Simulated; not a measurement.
**Run report: In₇Ga₆CuP₁₄ (charge +1), geometry relaxation (part 1 of 3)**

In₇Ga₆CuP₁₄ (defect cell, 28 atoms in the cell, total charge +1), computed with DFT PBE, scalar-relativistic, plane waves, PAW, spin-polarised.

The structure derives from a Materials Project entry. It belongs to a series of runs on one base structure; here: Cu on a Ga site (a), charge +1, atoms relaxed at the host's cell, started again with a moment of 3 μB. Figures and captions count atoms from 1; the log counts them from 0 in places.

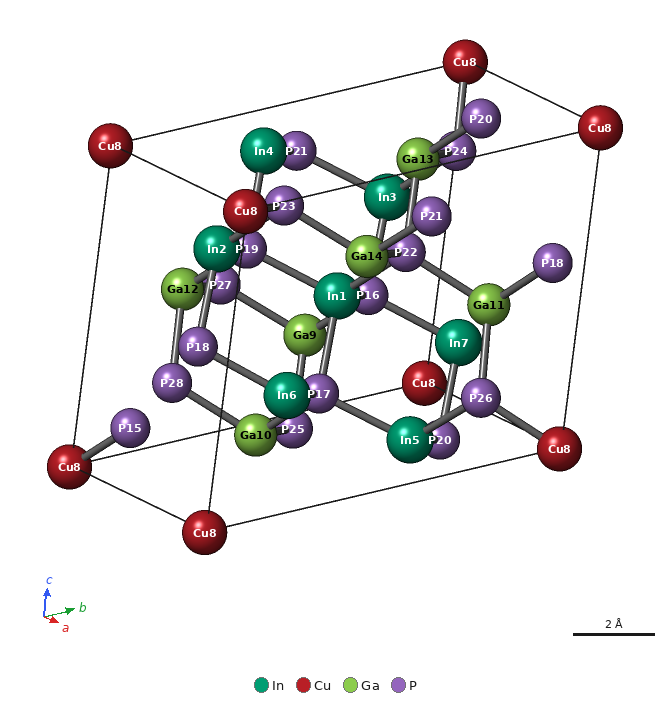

Figure 1. The starting structure (ball-and-stick view of the cell of the calculation, seen slightly off an axis; atoms are numbered from 1 in the order of the input). An atom can appear more than once, as a periodic image.

## Input
```yaml
crystal:
  lattice:
    - [-4.0533365428, 4.6803898881, 6.6453272024]
    - [-2.0266682714, -5.8504873602, 6.6453272024]
    - [6.0800048141, 1.170097472, 6.6453272024]
  atoms:
    - { symbol: In, position: [0.50094203, 0.5013858341, 0.5009210372] }
    - { symbol: In, position: [0.6454732084, 0.0742029012, 0.7882440309] }
    - { symbol: In, position: [0.073464385, 0.7888996028, 0.64598707] }
    - { symbol: In, position: [0.2128535852, 0.3542875872, 0.9316921143] }
    - { symbol: In, position: [0.7884029469, 0.6465936727, 0.0735265091] }
    - { symbol: In, position: [0.9315980512, 0.2131299913, 0.3539628206] }
    - { symbol: In, position: [0.3540361725, 0.932425796, 0.2130803886] }
    - { symbol: Cu, position: [-0.0036688086, -0.002858475, -0.0033761385], spin: 3.0 }
    - { symbol: Ga, position: [0.1384525355, 0.5729772167, 0.285631272] }
    - { symbol: Ga, position: [0.5725857243, 0.286107958, 0.1380239892] }
    - { symbol: Ga, position: [0.7161745742, 0.8550712449, 0.4251599749] }
    - { symbol: Ga, position: [0.2854003931, 0.1390890878, 0.5721364041] }
    - { symbol: Ga, position: [0.4243134429, 0.7172403103, 0.8551565159] }
    - { symbol: Ga, position: [0.8547700852, 0.4255511957, 0.7161409023] }
    - { symbol: P, position: [0.1114237596, 0.1114745606, 0.111250294] }
    - { symbol: P, position: [0.2610663865, 0.6915172319, 0.4049286626] }
    - { symbol: P, position: [0.6909728307, 0.4055347059, 0.2607693184] }
    - { symbol: P, position: [0.8333723444, 0.9764268824, 0.547746505] }
    - { symbol: P, position: [0.4047035639, 0.2615890949, 0.69074448] }
    - { symbol: P, position: [0.547513584, 0.8340557784, 0.9761996888] }
    - { symbol: P, position: [0.9760168695, 0.5481504882, 0.8335209624] }
    - { symbol: P, position: [0.629425792, 0.6305043117, 0.6301722997] }
    - { symbol: P, position: [0.7809204182, 0.1965518108, 0.9190692241] }
    - { symbol: P, position: [0.1957486887, 0.9206417778, 0.7809412997] }
    - { symbol: P, position: [0.3422505996, 0.4878487537, 0.0586930651] }
    - { symbol: P, position: [0.9195945792, 0.7817358215, 0.196174447] }
    - { symbol: P, position: [0.0585780283, 0.3430128819, 0.4870856094] }
    - { symbol: P, position: [0.4874067388, 0.0593732681, 0.34237457] }
  host:
    lattice:
      - [2.0266682714, 1.170097472, 6.6453272024]
      - [-2.0266682714, 1.170097472, 6.6453272024]
      - [0.0, -2.3401949441, 6.6453272024]
    atoms:
      - { symbol: In, position: [0.5005253616, 0.5005253616, 0.5005253616] }
      - { symbol: Ga, position: [0.0002193312, 0.0002193312, 0.0002193312] }
      - { symbol: P, position: [0.1194909212, 0.1194909212, 0.1194909212] }
      - { symbol: P, position: [0.629763386, 0.629763386, 0.629763386] }
total_charge: 1
basis:
  ecutwfc: 420
  xc_grid: 2
kpoints:
  mp_grid: { grid: [2, 2, 2], shift: [0.5, 0.5, 0.5] }
hamiltonian:
  xc: pbe
scf:
  occupations: { method: gaussian, width: 0.01 }
output:
  forces: true
  stress: false
  eigenvalues: true
  populations: true
  charged_corrections:
    defect_position: [0.00021933, 0.00021933, 0.00021933]
    epsilon: [[14.5266, 0.0, 0.0], [0.0, 14.5266, 0.0], [0.0, 0.0, 14.0868]]
  write_density: true
  write_potential: true
  elf: true
  volumetric_format: npy
magnetization:
  spin_polarized: true
relax:
  adjacent_minimum: "off"
  f_tol: 0.025
  max_steps: 45
```

Run on 4 threads of AMD EPYC (Zen 5), 32 GiB of memory available, shared host.

Command:
```bash
dft run input.yaml --threads 4 --pin off --max-ram 10240MiB --backend cpu --events-out ev --progress --plain --runs-dir out
```

## Output
```
Engine: dft, x86_64-unknown-linux-gnu
Pseudopotentials: kind: paw
Pseudopotential: In, paw, valence charge 13, recommended cutoff 420 eV (normal), In.paw
Pseudopotential: Cu, paw, valence charge 19, recommended cutoff 420 eV (normal), Cu.paw
Pseudopotential: Ga, paw, valence charge 13, recommended cutoff 420 eV (normal), Ga.paw
Pseudopotential: P, paw, valence charge 5, recommended cutoff 420 eV (normal), P.paw
Functional definition: PBE
  parameter kappa = 0.804
  parameter beta = 0.06672455060314922
  exchange = pbe_x(kappa = kappa, mu = beta*pi^2/3)
  correlation = pbe_c(beta = beta)
Crystal: 28 atoms, lattice volume = 661.866 Å³
Basis set: ecut = 420 eV, 12899 PW (Γ), exchange–correlation on 128×128×128 points (8 copies of the dense FFT grid, shifted against one another)
Bands: 158, of which v1, the nominal top of the filled ones, is band 129 counted from 1 (128 counted from 0)
Symmetry: 1 space group operations
Space group: P1 (ITA 1), of the structure as read, at distance tolerance 8.7e-5 Å
Magnetic group: BNS 1.1 (UNI 1), of the structure as read, at distance tolerance 8.7e-5 Å
k-points: 4 of 8 (time reversal used)
Non-local potential: In, projectors of the file, l = 0: 2, l = 1: 2, l = 2: 2, l = 3: 2
Non-local potential: Cu, projectors of the file, l = 0: 3, l = 1: 2, l = 2: 3, l = 3: 1
Non-local potential: Ga, projectors of the file, l = 0: 2, l = 1: 2, l = 2: 3, l = 3: 1
Non-local potential: P, projectors of the file, l = 0: 2, l = 1: 2, l = 2: 2
PAW form: soft (Blöchl's): semilocal exchange-correlation on the pseudo side does not see the compensation charge
PAW one-centre angular grid: In, 590 points (default); XC on 64 Gauss nodes
PAW one-centre angular grid: Cu, 590 points (default); XC on 64 Gauss nodes
PAW one-centre angular grid: Ga, 590 points (default); XC on 64 Gauss nodes
PAW one-centre angular grid: P, 110 points (default); XC on 64 Gauss nodes
Initial density: superposition of atomic densities (chi_scale 0.1, normalization cell)
Starting moments: Σ|m| = 3 μB on 1 of 28 sites
Initial wavefunctions: pseudopotential atomic-orbital guess
Functional: x = pbe(κ = 0.804, μ = 0.2195149727645171), c = pbe(β = 0.06672455060314922)
SCF iter   1: F=—  HF=-79105.876123 eV  |F-HF|=—  |Δ(HF+E_count)|=         —  Δρ=6.22e-2 (↑6.22e-2 ↓4.73e-2)  dr2=7.86e1  dr2_m=5.38e-1  M=3.000 μB ∫|m|=3.017 μB  β_m=0.30  ethr=3.10e-3  ⟨swp⟩=7.6  Hψ=5177  notcnv=0
preconditioner: auto → Resta (q_TF=auto, 2.330 Å⁻¹)  ε∞=4.2  [insulator: Δε(μ)=0.270 eV  Ē_g=12.788 eV  σ=0.010 eV  W_gap=1.00  n_scr=142 (ndim 8)  ℏωp=22.8 eV  f_vac=0.000  D(μ)=0.00/eV (n_scr^D=0)  ε∞_Penn≈4.2]
spin=Collinear: Resta preconditioning applied to the charge; magnetization (m = ρ↑ − ρ↓) channel mixes plain (no charge-response kernel on spin).
SCF iter   2: F=—  HF=-79107.964895 eV  |F-HF|=—  |Δ(HF+E_count)|=    2.09e0  Δρ=8.91e-2 (↑2.26e-2 ↓8.91e-2)  dr2=3.33e1  dr2_m=1.68e1  M=0.499 μB ∫|m|=0.527 μB  β_m=0.30  ethr=3.10e-3  ⟨swp⟩=4.0  Hψ=3182  notcnv=0  defer=197
SCF iter   3: F=—  HF=-79101.244145 eV  |F-HF|=—  |Δ(HF+E_count)|=    6.72e0  Δρ=4.87e-2 (↑2.37e-2 ↓4.87e-2)  dr2=8.18e0  dr2_m=7.10e0  M=0.500 μB ∫|m|=0.562 μB  β_m=0.30  ethr=3.10e-3  ⟨swp⟩=3.0  Hψ=2873  notcnv=0  defer=196
SCF iter   4: F=—  HF=-79105.178846 eV  |F-HF|=—  |Δ(HF+E_count)|=    3.93e0  Δρ=7.65e-2 (↑4.54e-2 ↓7.65e-2)  dr2=9.25e1  dr2_m=1.54e0  M=3.000 μB ∫|m|=3.010 μB  β_m=1.00  ethr=3.10e-3  ⟨swp⟩=4.0  Hψ=2632  notcnv=0  defer=191
SCF iter   5: F=—  HF=-79100.434389 eV  |F-HF|=—  |Δ(HF+E_count)|=    4.74e0  Δρ=5.58e-2 (↑2.59e-2 ↓5.58e-2)  dr2=5.90e0  dr2_m=1.01e1  M=0.500 μB ∫|m|=0.556 μB  β_m=0.30  ethr=3.10e-3  ⟨swp⟩=3.6  Hψ=2878  notcnv=0  defer=194
SCF iter   6: F=—  HF=-79100.345379 eV  |F-HF|=—  |Δ(HF+E_count)|=   8.90e-2  Δρ=3.49e-2 (↑2.03e-2 ↓3.49e-2)  dr2=1.55e0  dr2_m=4.62e0  M=0.500 μB ∫|m|=0.596 μB  β_m=0.30  ethr=2.30e-3  ⟨swp⟩=2.1  Hψ=1782  notcnv=0  defer=190
SCF iter   7: F=—  HF=-79100.560939 eV  |F-HF|=—  |Δ(HF+E_count)|=   2.16e-1  Δρ=2.67e-2 (↑1.32e-2 ↓2.67e-2)  dr2=1.27e0  dr2_m=2.41e0  M=0.500 μB ∫|m|=0.568 μB  β_m=0.30  ethr=6.04e-4  ⟨swp⟩=1.5  Hψ=1419  notcnv=0  defer=190
SCF iter   8: F=—  HF=-79100.542512 eV  |F-HF|=—  |Δ(HF+E_count)|=   1.84e-2  Δρ=1.31e-2 (↑1.31e-2 ↓1.29e-2)  dr2=6.59e-3  dr2_m=1.02e0  M=0.500 μB ∫|m|=0.605 μB  β_m=1.00  ethr=4.92e-4  ⟨swp⟩=2.0  Hψ=1447  notcnv=0  defer=190
SCF iter   9: F=—  HF=-79100.563776 eV  |F-HF|=—  |Δ(HF+E_count)|=   2.13e-2  Δρ=9.54e-4 (↑7.77e-4 ↓9.54e-4)  dr2=1.28e-3  dr2_m=4.25e-3  M=0.500 μB ∫|m|=0.572 μB  β_m=0.30  ethr=2.57e-6  ⟨swp⟩=3.4  Hψ=3560  notcnv=0  defer=190
SCF iter  10: F=—  HF=-79100.615919 eV  |F-HF|=—  |Δ(HF+E_count)|=   5.21e-2  Δρ=1.11e-3 (↑9.55e-4 ↓1.11e-3)  dr2=1.01e-3  dr2_m=6.35e-3  M=0.500 μB ∫|m|=0.556 μB  β_m=0.30  ethr=4.97e-7  ⟨swp⟩=2.0  Hψ=2128  notcnv=0  defer=190
Mixer restart at iter 10: flushing history
spin-set hold released at iteration 10 (site moments contracting): the magnetisation degrees of freedom join the quasi-Newton model from the next iteration; the mixer history was flushed
SCF iter  11: F=—  HF=-79100.643266 eV  |F-HF|=—  |Δ(HF+E_count)|=   2.73e-2  Δρ=1.22e-3 (↑1.22e-3 ↓8.20e-4)  dr2=7.91e-4  dr2_m=6.23e-3  M=0.500 μB ∫|m|=0.546 μB  β_m=0.65  ethr=3.92e-7  ⟨swp⟩=2.0  Hψ=2067  notcnv=0  defer=190
SCF iter  12: F=—  HF=-79100.699830 eV  |F-HF|=—  |Δ(HF+E_count)|=   5.66e-2  Δρ=4.03e-3 (↑2.12e-3 ↓4.03e-3)  dr2=2.16e-1  dr2_m=5.58e-3  M=0.500 μB ∫|m|=0.515 μB  β_m=0.38  ethr=3.08e-7  ⟨swp⟩=4.0  Hψ=3541  notcnv=0  defer=190  recentre
SCF iter  13: F=—  HF=-79100.674363 eV  |F-HF|=—  |Δ(HF+E_count)|=   2.55e-2  Δρ=7.21e-4 (↑7.21e-4 ↓6.20e-4)  dr2=5.82e-5  dr2_m=2.73e-3  M=0.500 μB ∫|m|=0.519 μB  β_m=0.72  ethr=3.08e-7  ⟨swp⟩=4.0  Hψ=2775  notcnv=0  defer=190
SCF iter  14: F=—  HF=-79100.674736 eV  |F-HF|=—  |Δ(HF+E_count)|=   3.74e-4  Δρ=2.35e-5 (↑2.35e-5 ↓2.28e-5)  dr2=1.29e-5  dr2_m=1.57e-6  M=0.500 μB ∫|m|=0.514 μB  β_m=0.75  ethr=2.26e-8  ⟨swp⟩=3.0  Hψ=2538  notcnv=0  defer=190
SCF iter  15: F=—  HF=-79100.674753 eV  |F-HF|=—  |Δ(HF+E_count)|=   1.66e-5  Δρ=1.34e-5 (↑1.17e-5 ↓1.34e-5)  dr2=4.85e-6  dr2_m=2.56e-7  M=0.500 μB ∫|m|=0.515 μB  β_m=0.66  ethr=5.00e-9  ⟨swp⟩=21.4  Hψ=12690  notcnv=0
SCF iter  16: F=—  HF=-79100.674752 eV  |F-HF|=—  |Δ(HF+E_count)|=   6.03e-7  Δρ=6.90e-6 (↑6.46e-6 ↓6.90e-6)  dr2=6.04e-7  dr2_m=1.11e-7  M=0.500 μB ∫|m|=0.515 μB  β_m=0.82  ethr=1.89e-9  ⟨swp⟩=11.0  Hψ=9778  notcnv=0
SCF iter  17: F=-79100.674752 eV  HF=-79100.674753 eV  |F-HF|=2.04e-8  |Δ(HF+E_count)|=   3.96e-7  Δρ=2.26e-6 (↑1.36e-6 ↓2.26e-6)  dr2=5.06e-8  dr2_m=1.15e-8  M=0.500 μB ∫|m|=0.514 μB  ethr=2.35e-10  ⟨swp⟩=9.9  Hψ=7688  notcnv=0
SCF 1 converged in 17 iterations: F = -79100.674752 eV  dr2 = 5.06e-8
  greatest PAW one-centre occupation: 1.000 electrons in one spin orbital (limit 2), on the Cu atom at site 7 (counted from 0), in its partial waves of l = 0
relax step   1: F+E_penalty+E_count = -79100.67475250 eV  Δ(F+E_penalty+E_count) = +0.000e0 eV  max|allowed force component| = 1.178e-2 eV/Å  Δτ_max = 0.0000 Å  (17 SCF iters, dr2 threshold 1.56e-5 eV, accepted)
Initial density: handed on by an earlier stage of this run
Starting moments: Σ|m| = 3 μB on 1 of 28 sites; this step starts from the density that it was given
Initial wavefunctions: those handed on with the density
iter 1 solved again at ethr=1.97e-11 eV; its pass at ethr=3.10e-3 eV (dr2=5.06e-8 eV) is discarded
SCF iter   1: F=—  HF=-79100.674753 eV  |F-HF|=—  |Δ(HF+E_count)|=         —  Δρ=2.26e-6 (↑1.36e-6 ↓2.26e-6)  dr2=5.06e-8  dr2_m=1.15e-8  M=0.500 μB ∫|m|=0.514 μB  β_m=0.30  ethr=1.97e-11  ⟨swp⟩=1.0  Hψ=2976  notcnv=0
preconditioner: auto → Kerker (q_TF=auto, 2.330 Å⁻¹)  [metal: Δε(μ)=0.003 eV  Ē_g=12.954 eV  σ=0.010 eV  W_gap=0.14  n_scr=142 (ndim 8)  ℏωp=22.8 eV  f_vac=0.017  D(μ)=34.19/eV (n_scr^D=318)]
spin=Collinear: Kerker preconditioning applied to the charge; magnetization (m = ρ↑ − ρ↓) channel mixes plain (no charge-response kernel on spin).
iter 2 did not close the SCF: its close was put off for a magnetic moment that had not settled (scf_convergence_deferred on its scf_iter line)
SCF iter   2: F=-79100.674753 eV  HF=-79100.674753 eV  |F-HF|=1.45e-8  |Δ(HF+E_count)|=   3.81e-9  Δρ=1.49e-6 (↑1.25e-6 ↓1.49e-6)  dr2=2.19e-8  dr2_m=7.68e-9  M=0.500 μB ∫|m|=0.514 μB  β_m=0.40  ethr=1.97e-11  ⟨swp⟩=8.0  Hψ=7044  notcnv=0
iter 3 did not close the SCF: its close was put off for a magnetic moment that had not settled (scf_convergence_deferred on its scf_iter line)
SCF iter   3: F=-79100.674753 eV  HF=-79100.674753 eV  |F-HF|=2.24e-9  |Δ(HF+E_count)|=   1.34e-8  Δρ=1.56e-6 (↑7.73e-7 ↓1.56e-6)  dr2=2.24e-8  dr2_m=5.18e-9  M=0.500 μB ∫|m|=0.514 μB  β_m=0.54  ethr=8.51e-12  ⟨swp⟩=6.0  Hψ=6874  notcnv=0
iter 4 did not close the SCF: its close was put off for a magnetic moment that had not settled (scf_convergence_deferred on its scf_iter line)
SCF iter   4: F=-79100.674753 eV  HF=-79100.674753 eV  |F-HF|=4.95e-10  |Δ(HF+E_count)|=   1.60e-8  Δρ=7.53e-7 (↑7.53e-7 ↓7.39e-7)  dr2=9.30e-9  dr2_m=1.47e-9  M=0.500 μB ∫|m|=0.514 μB  β_m=0.58  ethr=8.51e-12  ⟨swp⟩=6.2  Hψ=6894  notcnv=0
SCF iter   5: F=-79100.674753 eV  HF=-79100.674753 eV  |F-HF|=5.53e-10  |Δ(HF+E_count)|=   6.96e-9  Δρ=2.41e-7 (↑1.84e-7 ↓2.41e-7)  dr2=1.42e-9  dr2_m=1.27e-10  M=0.500 μB ∫|m|=0.514 μB  ethr=3.62e-12  ⟨swp⟩=6.4  Hψ=7078  notcnv=0
SCF 2 converged in 5 iterations: F = -79100.674753 eV  dr2 = 1.42e-9
relax step   2: F+E_penalty+E_count = -79100.67475256 eV  Δ(F+E_penalty+E_count) = -5.992e-8 eV  max|allowed force component| = 1.179e-2 eV/Å  Δτ_max = 0.0000 Å  (5 SCF iters, accepted)
```

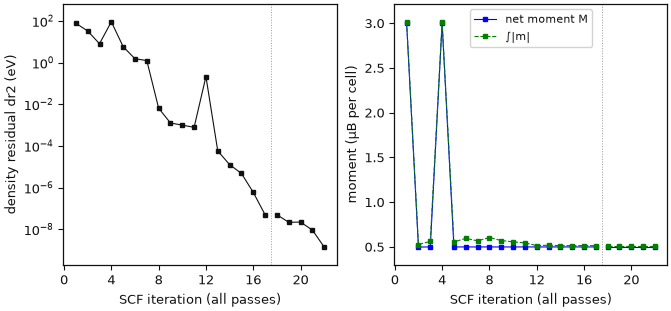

Figure 2. Convergence of the self-consistent field: density residual dr2 and magnetic moment against the SCF iteration. The dotted lines part the SCF passes of the relaxation: geometry steps, rejected trials and re-solves on a re-selected basis. The passes take 17 and 5 iterations. The net moment goes from 3.0 to 0.5 μB per cell.

Time and hardware: the PBE relaxation behind this (28 atoms in its input) took 46 s of wall time on 4 threads of AMD EPYC 9R45 (Zen 5). The machine was shared, and the program was a development build.
